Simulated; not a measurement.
# C3H9MgN: a short trajectory

Aim: follow C3H9MgN for 20 steps with a Langevin thermostat (700 K) and see how far bonds stretch and how energy moves between motion and potential.

Computed with an electronic-structure code, Gaussian basis. Level: r2SCAN/6-31G* with D3(BJ) dispersion.

### Step 1. The geometry

An earlier PBE0-D4 in a triple-zeta def2 set relaxation fixed the geometry.

SMILES `C[CH](C)[Mg][NH2]`, 14 atoms, charge 0, spin multiplicity 1.

Atoms are counted from 1 here; the program's logs count them from 0.

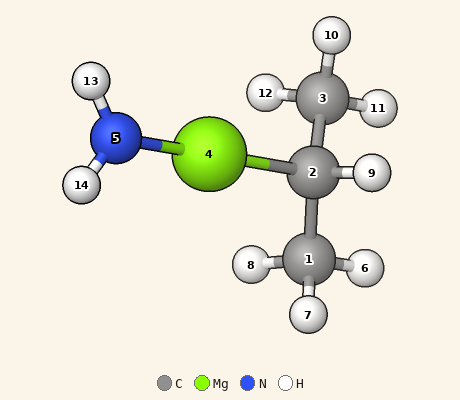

The structure; carbon grey, magnesium green, nitrogen blue, hydrogen white; atoms are numbered from 1 in the order of the file.

### Step 2. Dynamics

in.yaml reads:

```yaml
crystal:
  periodic: [false, false, false]
  atoms:
    - {symbol: C, position_ang: [-0.520721, 0.533748, 1.633883]}
    - {symbol: C, position_ang: [0.477558, 0.307227, 0.499954]}
    - {symbol: C, position_ang: [1.325469, -0.931824, 0.781508]}
    - {symbol: Mg, position_ang: [-0.437613, 0.264998, -1.402580]}
    - {symbol: N, position_ang: [-1.262385, 0.226898, -3.106332]}
    - {symbol: H, position_ang: [-0.018069, 0.585646, 2.611691]}
    - {symbol: H, position_ang: [-1.087876, 1.462987, 1.518721]}
    - {symbol: H, position_ang: [-1.250107, -0.280951, 1.706926]}
    - {symbol: H, position_ang: [1.155367, 1.172576, 0.480342]}
    - {symbol: H, position_ang: [2.116632, -1.080368, 0.039641]}
    - {symbol: H, position_ang: [1.816818, -0.871434, 1.764565]}
    - {symbol: H, position_ang: [0.722466, -1.846834, 0.795774]}
    - {symbol: H, position_ang: [-0.923114, -0.249802, -3.929026]}
    - {symbol: H, position_ang: [-2.127325, 0.678030, -3.366263]}
basis:
  gaussian: {orbitals: "6-31G*"}
hamiltonian: {xc: {name: r2SCAN}, dispersion: d3bj}
md: {timestep: 0.5 fs, n_steps: 20, ensemble: nvt_langevin, temperature: 700, initial_velocities: maxwell_boltzmann, friction: 0.01, seed: 678}
```

Command:

```
> dft run in.yaml --threads 4 --pin off --events-out ev --progress --plain --max-ram 10444MiB
```

Log:

```text
Warning: the engine holds no damping parameters fitted to this dispersion correction and functional, so the run takes those fitted to r2scan beside the three-body term, which d3bj leaves out (hamiltonian.dispersion, under Limitations)
Functional definition: r2SCAN
  name "r2SCAN"
  cite "Furness, Kaplan, Ning, Perdew & Sun, J. Phys. Chem. Lett. 11, 8208 (2020) doi:10.1021/acs.jpclett.0c02405"
  cite "Furness, Kaplan, Ning, Perdew & Sun, J. Phys. Chem. Lett. 11, 9248 (2020) doi:10.1021/acs.jpclett.0c03077"
  parent r2scan
  parameter k0 = 0.174
  parameter k1 = 0.065
  parameter a1 = 4.9479
  exchange = r2scan_x(k0 = k0, k1 = k1, a1 = a1)
  correlation = r2scan_c
1291 factors; their error is unknown
mean field evaluation 1: about -10170.2789 eV, gradient 8.7e1 eV
mean field evaluation 2: about -10124.8056 eV, gradient 1.4e2 eV
mean field evaluation 4: about -10187.4971 eV, gradient 1.4e1 eV
mean field evaluation 8: about -10187.9964 eV, gradient 2.7e-1 eV
mean field evaluation 16: about -10187.9066 eV, gradient 4.4e-4 eV
mean field -10187.90657819 eV, -374.3986611374 hartree, gradient 3.7e-5 eV, S^2 0.000000; 0 other end points of the search recorded, 0 dependent functions left out
the calculation of the forces begins
reference -10187.90659600 eV, -374.3986617919 hartree; 23, 23 occupied and 74, 74 virtual orbitals, 1291 factors
md step     0: t =     0.00 fs  T =   650.0 K  F+E_penalty+E_count = -10187.98164593 eV  E_kin = 1.176266 eV  (28 SCF iters)
these checks for a lower state are left out or cut short: starts, cluster_reference, orbital_swaps, neighbouring_geometries, increment
1291 factors; their error is unknown
mean field -10187.88399812 eV, -374.3978313353 hartree, gradient 1.1e-5 eV, S^2 0.000000; 0 other end points of the search recorded, 0 dependent functions left out
the calculation of the forces begins
reference -10187.88401594 eV, -374.3978319901 hartree; 23, 23 occupied and 74, 74 virtual orbitals, 1291 factors
md step     1: t =     0.50 fs  T =   655.2 K  F+E_penalty+E_count = -10187.95900564 eV  E_kin = 1.185697 eV  (31 SCF iters)
these checks for a lower state are left out or cut short: starts, cluster_reference, orbital_swaps, neighbouring_geometries, increment
1291 factors; their error is unknown
mean field evaluation 32: about -10187.8119 eV, gradient 1.1e-5 eV
mean field -10187.81192667 eV, -374.3951827583 hartree, gradient 1.1e-5 eV, S^2 0.000000; 0 other end points of the search recorded, 0 dependent functions left out
the calculation of the forces begins
reference -10187.81194450 eV, -374.3951834134 hartree; 23, 23 occupied and 74, 74 virtual orbitals, 1291 factors
md step     2: t =     1.00 fs  T =   616.3 K  F+E_penalty+E_count = -10187.88687483 eV  E_kin = 1.115226 eV  (31 SCF iters)
these checks for a lower state are left out or cut short: starts, cluster_reference, orbital_swaps, neighbouring_geometries, increment
1291 factors; their error is unknown
mean field -10187.71394949 eV, -374.3915821631 hartree, gradient 1.1e-5 eV, S^2 0.000000; 0 other end points of the search recorded, 0 dependent functions left out
the calculation of the forces begins
reference -10187.71396731 eV, -374.3915828182 hartree; 23, 23 occupied and 74, 74 virtual orbitals, 1291 factors
md step     3: t =     1.50 fs  T =   569.5 K  F+E_penalty+E_count = -10187.78884047 eV  E_kin = 1.030664 eV  (31 SCF iters)
these checks for a lower state are left out or cut short: starts, cluster_reference, orbital_swaps, neighbouring_geometries, increment
1291 factors; their error is unknown
mean field -10187.61728213 eV, -374.3880297032 hartree, gradient 1.1e-5 eV, S^2 0.000000; 0 other end points of the search recorded, 0 dependent functions left out
the calculation of the forces begins
reference -10187.61729995 eV, -374.3880303582 hartree; 23, 23 occupied and 74, 74 virtual orbitals, 1291 factors
md step     4: t =     2.00 fs  T =   526.5 K  F+E_penalty+E_count = -10187.69211261 eV  E_kin = 0.952819 eV  (32 SCF iters)
these checks for a lower state are left out or cut short: starts, cluster_reference, orbital_swaps, neighbouring_geometries, increment
1291 factors; their error is unknown
mean field -10187.54489245 eV, -374.3853694316 hartree, gradient 1.1e-5 eV, S^2 0.000000; 0 other end points of the search recorded, 0 dependent functions left out
the calculation of the forces begins
reference -10187.54491026 eV, -374.3853700863 hartree; 23, 23 occupied and 74, 74 virtual orbitals, 1291 factors
md step     5: t =     2.50 fs  T =   487.9 K  F+E_penalty+E_count = -10187.61965964 eV  E_kin = 0.882924 eV  (32 SCF iters)
these checks for a lower state are left out or cut short: starts, cluster_reference, orbital_swaps, neighbouring_geometries, increment
1291 factors; their error is unknown
mean field -10187.50741104 eV, -374.3839920153 hartree, gradient 1.1e-5 eV, S^2 0.000000; 0 other end points of the search recorded, 0 dependent functions left out
the calculation of the forces begins
reference -10187.50742884 eV, -374.3839926695 hartree; 23, 23 occupied and 74, 74 virtual orbitals, 1291 factors
md step     6: t =     3.00 fs  T =   440.1 K  F+E_penalty+E_count = -10187.58211472 eV  E_kin = 0.796429 eV  (32 SCF iters)
these checks for a lower state are left out or cut short: starts, cluster_reference, orbital_swaps, neighbouring_geometries, increment
1291 factors; their error is unknown
mean field evaluation 64: about -10187.4982 eV, gradient 2.2e-4 eV
mean field -10187.49824272 eV, -374.3836550858 hartree, gradient 1.1e-5 eV, S^2 0.000000; 0 other end points of the search recorded, 0 dependent functions left out
the calculation of the forces begins
reference -10187.49826051 eV, -374.3836557393 hartree; 23, 23 occupied and 74, 74 virtual orbitals, 1291 factors
md step     7: t =     3.50 fs  T =   427.7 K  F+E_penalty+E_count = -10187.57288054 eV  E_kin = 0.773986 eV  (31 SCF iters)
these checks for a lower state are left out or cut short: starts, cluster_reference, orbital_swaps, neighbouring_geometries, increment
1291 factors; their error is unknown
mean field -10187.50666390 eV, -374.3839645583 hartree, gradient 1.1e-5 eV, S^2 0.000000; 0 other end points of the search recorded, 0 dependent functions left out
the calculation of the forces begins
reference -10187.50668166 eV, -374.3839652111 hartree; 23, 23 occupied and 74, 74 virtual orbitals, 1291 factors
md step     8: t =     4.00 fs  T =   446.1 K  F+E_penalty+E_count = -10187.58123710 eV  E_kin = 0.807368 eV  (31 SCF iters)
these checks for a lower state are left out or cut short: starts, cluster_reference, orbital_swaps, neighbouring_geometries, increment
1291 factors; their error is unknown
mean field -10187.52428119 eV, -374.3846119817 hartree, gradient 1.1e-5 eV, S^2 0.000000; 0 other end points of the search recorded, 0 dependent functions left out
the calculation of the forces begins
reference -10187.52429893 eV, -374.3846126336 hartree; 23, 23 occupied and 74, 74 virtual orbitals, 1291 factors
md step     9: t =     4.50 fs  T =   451.3 K  F+E_penalty+E_count = -10187.59879918 eV  E_kin = 0.816691 eV  (31 SCF iters)
these checks for a lower state are left out or cut short: starts, cluster_reference, orbital_swaps, neighbouring_geometries, increment
1291 factors; their error is unknown
mean field -10187.54333607 eV, -374.3853122357 hartree, gradient 1.1e-5 eV, S^2 0.000000; 0 other end points of the search recorded, 0 dependent functions left out
the calculation of the forces begins
reference -10187.54335378 eV, -374.3853128865 hartree; 23, 23 occupied and 74, 74 virtual orbitals, 1291 factors
md step    10: t =     5.00 fs  T =   460.5 K  F+E_penalty+E_count = -10187.61781329 eV  E_kin = 0.833315 eV  (31 SCF iters)
these checks for a lower state are left out or cut short: starts, cluster_reference, orbital_swaps, neighbouring_geometries, increment
1291 factors; their error is unknown
mean field -10187.54986575 eV, -374.3855521969 hartree, gradient 1.0e-5 eV, S^2 0.000000; 0 other end points of the search recorded, 0 dependent functions left out
the calculation of the forces begins
reference -10187.54988342 eV, -374.3855528464 hartree; 23, 23 occupied and 74, 74 virtual orbitals, 1291 factors
md step    11: t =     5.50 fs  T =   449.9 K  F+E_penalty+E_count = -10187.62431931 eV  E_kin = 0.814169 eV  (32 SCF iters)
these checks for a lower state are left out or cut short: starts, cluster_reference, orbital_swaps, neighbouring_geometries, increment
1291 factors; their error is unknown
mean field evaluation 96: about -10187.6149 eV, gradient 1.5e0 eV
mean field -10187.53559226 eV, -374.3850276559 hartree, gradient 1.0e-5 eV, S^2 0.000000; 0 other end points of the search recorded, 0 dependent functions left out
the calculation of the forces begins
reference -10187.53560989 eV, -374.3850283039 hartree; 23, 23 occupied and 74, 74 virtual orbitals, 1291 factors
md step    12: t =     6.00 fs  T =   444.9 K  F+E_penalty+E_count = -10187.61003339 eV  E_kin = 0.805076 eV  (31 SCF iters)
these checks for a lower state are left out or cut short: starts, cluster_reference, orbital_swaps, neighbouring_geometries, increment
1291 factors; their error is unknown
mean field -10187.49911498 eV, -374.3836871407 hartree, gradient 2.7e-5 eV, S^2 0.000000; 0 other end points of the search recorded, 0 dependent functions left out
the calculation of the forces begins
reference -10187.49913258 eV, -374.3836877872 hartree; 23, 23 occupied and 74, 74 virtual orbitals, 1291 factors
md step    13: t =     6.50 fs  T =   400.9 K  F+E_penalty+E_count = -10187.57355192 eV  E_kin = 0.725525 eV  (30 SCF iters)
these checks for a lower state are left out or cut short: starts, cluster_reference, orbital_swaps, neighbouring_geometries, increment
1291 factors; their error is unknown
mean field -10187.44345137 eV, -374.3816415406 hartree, gradient 1.0e-5 eV, S^2 0.000000; 0 other end points of the search recorded, 0 dependent functions left out
the calculation of the forces begins
reference -10187.44346892 eV, -374.3816421857 hartree; 23, 23 occupied and 74, 74 virtual orbitals, 1291 factors
md step    14: t =     7.00 fs  T =   369.8 K  F+E_penalty+E_count = -10187.51789311 eV  E_kin = 0.669121 eV  (32 SCF iters)
these checks for a lower state are left out or cut short: starts, cluster_reference, orbital_swaps, neighbouring_geometries, increment
1291 factors; their error is unknown
mean field -10187.37695831 eV, -374.3791979657 hartree, gradient 1.0e-5 eV, S^2 0.000000; 0 other end points of the search recorded, 0 dependent functions left out
the calculation of the forces begins
reference -10187.37697582 eV, -374.3791986094 hartree; 23, 23 occupied and 74, 74 virtual orbitals, 1291 factors
md step    15: t =     7.50 fs  T =   338.8 K  F+E_penalty+E_count = -10187.45141157 eV  E_kin = 0.613122 eV  (31 SCF iters)
these checks for a lower state are left out or cut short: starts, cluster_reference, orbital_swaps, neighbouring_geometries, increment
1291 factors; their error is unknown
mean field evaluation 128: about -10187.3181 eV, gradient 3.1e-3 eV
mean field -10187.31807135 eV, -374.3770339099 hartree, gradient 1.0e-5 eV, S^2 0.000000; 0 other end points of the search recorded, 0 dependent functions left out
the calculation of the forces begins
reference -10187.31808884 eV, -374.3770345525 hartree; 23, 23 occupied and 74, 74 virtual orbitals, 1291 factors
md step    16: t =     8.00 fs  T =   304.3 K  F+E_penalty+E_count = -10187.39253864 eV  E_kin = 0.550667 eV  (33 SCF iters)
these checks for a lower state are left out or cut short: starts, cluster_reference, orbital_swaps, neighbouring_geometries, increment
1291 factors; their error is unknown
mean field -10187.28901740 eV, -374.3759661968 hartree, gradient 1.0e-5 eV, S^2 0.000000; 0 other end points of the search recorded, 0 dependent functions left out
the calculation of the forces begins
reference -10187.28903486 eV, -374.3759668386 hartree; 23, 23 occupied and 74, 74 virtual orbitals, 1291 factors
1291 factors; their error is unknown
mean field evaluation 160: about -10187.2890 eV, gradient 2.4e-4 eV
mean field -10187.28901740 eV, -374.3759661968 hartree, gradient 1.0e-5 eV, S^2 0.000000; 1 other end points of the search recorded, 0 dependent functions left out
the calculation of the forces begins
reference -10187.28903486 eV, -374.3759668386 hartree; 23, 23 occupied and 74, 74 virtual orbitals, 1291 factors
md step    17: t =     8.50 fs  T =   302.4 K  F+E_penalty+E_count = -10187.36349600 eV  E_kin = 0.547217 eV  (50 SCF iters)
these checks for a lower state are left out or cut short: starts, cluster_reference, orbital_swaps, neighbouring_geometries, increment
1291 factors; their error is unknown
mean field -10187.29961370 eV, -374.3763556039 hartree, gradient 1.0e-5 eV, S^2 0.000000; 0 other end points of the search recorded, 0 dependent functions left out
the calculation of the forces begins
reference -10187.29963116 eV, -374.3763562454 hartree; 23, 23 occupied and 74, 74 virtual orbitals, 1291 factors
md step    18: t =     9.00 fs  T =   338.5 K  F+E_penalty+E_count = -10187.37409997 eV  E_kin = 0.612520 eV  (32 SCF iters)
these checks for a lower state are left out or cut short: starts, cluster_reference, orbital_swaps, neighbouring_geometries, increment
1291 factors; their error is unknown
mean field -10187.34105898 eV, -374.3778786896 hartree, gradient 1.0e-5 eV, S^2 0.000000; 0 other end points of the search recorded, 0 dependent functions left out
the calculation of the forces begins
reference -10187.34107644 eV, -374.3778793313 hartree; 23, 23 occupied and 74, 74 virtual orbitals, 1291 factors
md step    19: t =     9.50 fs  T =   372.3 K  F+E_penalty+E_count = -10187.41554995 eV  E_kin = 0.673660 eV  (31 SCF iters)
these checks for a lower state are left out or cut short: starts, cluster_reference, orbital_swaps, neighbouring_geometries, increment
1291 factors; their error is unknown
mean field -10187.39594284 eV, -374.3798956343 hartree, gradient 1.0e-5 eV, S^2 0.000000; 0 other end points of the search recorded, 0 dependent functions left out
the calculation of the forces begins
reference -10187.39596031 eV, -374.3798962765 hartree; 23, 23 occupied and 74, 74 virtual orbitals, 1291 factors
1291 factors; their error is unknown
mean field evaluation 192: about -10170.3268 eV, gradient 8.6e1 eV
mean field -10187.39594284 eV, -374.3798956343 hartree, gradient 1.0e-5 eV, S^2 0.000000; 1 other end points of the search recorded, 0 dependent functions left out
the calculation of the forces begins
reference -10187.39596031 eV, -374.3798962765 hartree; 23, 23 occupied and 74, 74 virtual orbitals, 1291 factors
md step    20: t =    10.00 fs  T =   426.6 K  F+E_penalty+E_count = -10187.47043378 eV  E_kin = 0.772032 eV  (50 SCF iters)
Total energy: -10187.47045125 eV, -374.3826337681 hartree
Atom 0 at    -0.558092     0.542404     1.638771 Å, force    -1.197552    -0.245198     0.261968 eV/Å
Atom 1 at     0.394278     0.287810     0.488973 Å, force     1.294487    -2.296717     0.880267 eV/Å
Atom 2 at     1.465315    -0.964337     0.777585 Å, force    -2.446394     0.805099    -2.466942 eV/Å
Atom 3 at    -0.443284     0.354089    -1.374989 Å, force    -0.176913    -0.365554    -0.741016 eV/Å
Atom 4 at    -1.243508     0.177456    -3.104548 Å, force     0.296825     0.365414     0.859156 eV/Å
Atom 5 at    -0.070778     0.468189     2.590908 Å, force     0.613011    -0.213877     0.988085 eV/Å
Atom 6 at    -0.969999     1.558550     1.651087 Å, force    -0.002629     0.220449    -0.366521 eV/Å
Atom 7 at    -1.451973    -0.110647     1.727232 Å, force     0.349026    -0.088620    -0.286740 eV/Å
Atom 8 at     1.043502     1.114106     0.535249 Å, force     1.226269     1.630792    -0.133373 eV/Å
Atom 9 at     2.187861    -1.018026    -0.059552 Å, force    -0.200421     0.044066     0.188986 eV/Å
Atom 10 at     2.026665    -0.939602     1.671148 Å, force     0.553447     0.529997     1.527310 eV/Å
Atom 11 at     0.896712    -1.902170     0.764713 Å, force     0.077919    -0.128192     0.051846 eV/Å
Atom 12 at    -0.966863    -0.390411    -3.878957 Å, force     0.238304    -0.354548    -0.535656 eV/Å
Atom 13 at    -2.235688     0.309062    -3.174630 Å, force    -0.625380     0.096889    -0.227371 eV/Å
Dipole moment:    -0.063967     0.068654    -0.030317 e Å
```

Run time: 18 s. Hardware: 4 threads of AMD EPYC 9R45, shared host.

### Step 3. Frames and traces

Step by step, with energies from the first frame:

| time (fs) | T (K) | potential (meV) | C2–H9 (Å) |
| --- | --- | --- | --- |
| 0.0 | 650 | 0.0 | 1.099 |
| 0.5 | 655 | 22.6 | 1.126 |
| 1.0 | 616 | 94.8 | 1.151 |
| 1.5 | 570 | 192.8 | 1.172 |
| 2.0 | 527 | 289.5 | 1.189 |
| 2.5 | 488 | 362.0 | 1.201 |
| 3.0 | 440 | 399.5 | 1.205 |
| 3.5 | 428 | 408.8 | 1.203 |
| 4.0 | 446 | 400.4 | 1.197 |
| 4.5 | 451 | 382.8 | 1.185 |
| 5.0 | 460 | 363.8 | 1.168 |
| 5.5 | 450 | 357.3 | 1.146 |
| 6.0 | 445 | 371.6 | 1.122 |
| 6.5 | 401 | 408.1 | 1.097 |
| 7.0 | 370 | 463.8 | 1.074 |
| 7.5 | 339 | 530.2 | 1.053 |
| 8.0 | 304 | 589.1 | 1.038 |
| 8.5 | 302 | 618.2 | 1.030 |
| 9.0 | 338 | 607.5 | 1.029 |
| 9.5 | 372 | 566.1 | 1.037 |
| 10.0 | 427 | 511.2 | 1.052 |

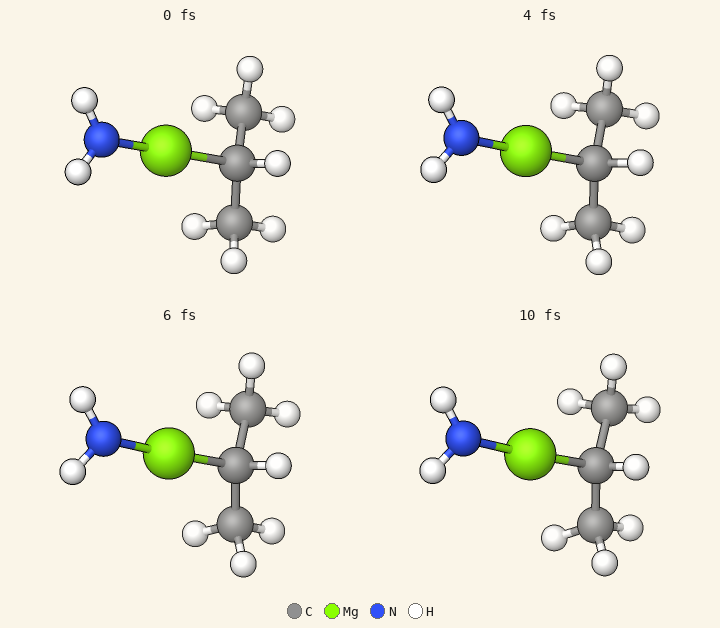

Four frames; sticks are those of the first frame.

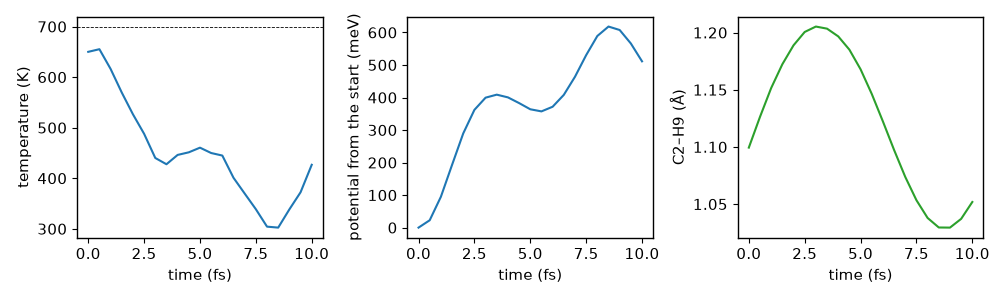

Temperature (the set value dashed), potential energy and the bond that swings most.

Positions (Å) and forces (eV/Å) at 10.0 fs:

```xyz
14

C    -0.558    0.542    1.639   -1.198   -0.245    0.262
C     0.394    0.288    0.489    1.294   -2.297    0.880
C     1.465   -0.964    0.778   -2.446    0.805   -2.467
Mg   -0.443    0.354   -1.375   -0.177   -0.366   -0.741
N    -1.244    0.177   -3.105    0.297    0.365    0.859
H    -0.071    0.468    2.591    0.613   -0.214    0.988
H    -0.970    1.559    1.651   -0.003    0.220   -0.367
H    -1.452   -0.111    1.727    0.349   -0.089   -0.287
H     1.044    1.114    0.535    1.226    1.631   -0.133
H     2.188   -1.018   -0.060   -0.200    0.044    0.189
H     2.027   -0.940    1.671    0.553    0.530    1.527
H     0.897   -1.902    0.765    0.078   -0.128    0.052
H    -0.967   -0.390   -3.879    0.238   -0.355   -0.536
H    -2.236    0.309   -3.175   -0.625    0.097   -0.227
```

### Step 4. Summary of results

| quantity | value |
| --- | --- |
| length | 20 steps of 0.5 fs |
| temperature, first and last frame | 650, 427 K |
| temperature, second half | mean 383 K, from 302 to 460 K |
| swing of the potential | 618 meV |
| range of C2–H9 | 1.029 to 1.205 Å |

What this shows: From 650 K at the start the temperature swings between 302 and 655 K: with 14 atoms it has no steady value yet; energy flows between kinetic and potential parts, and any thermostat adds or takes heat. C2–H9 swings most, by 0.18 Å; no bond breaks. A run of 10 fs gives no averages.
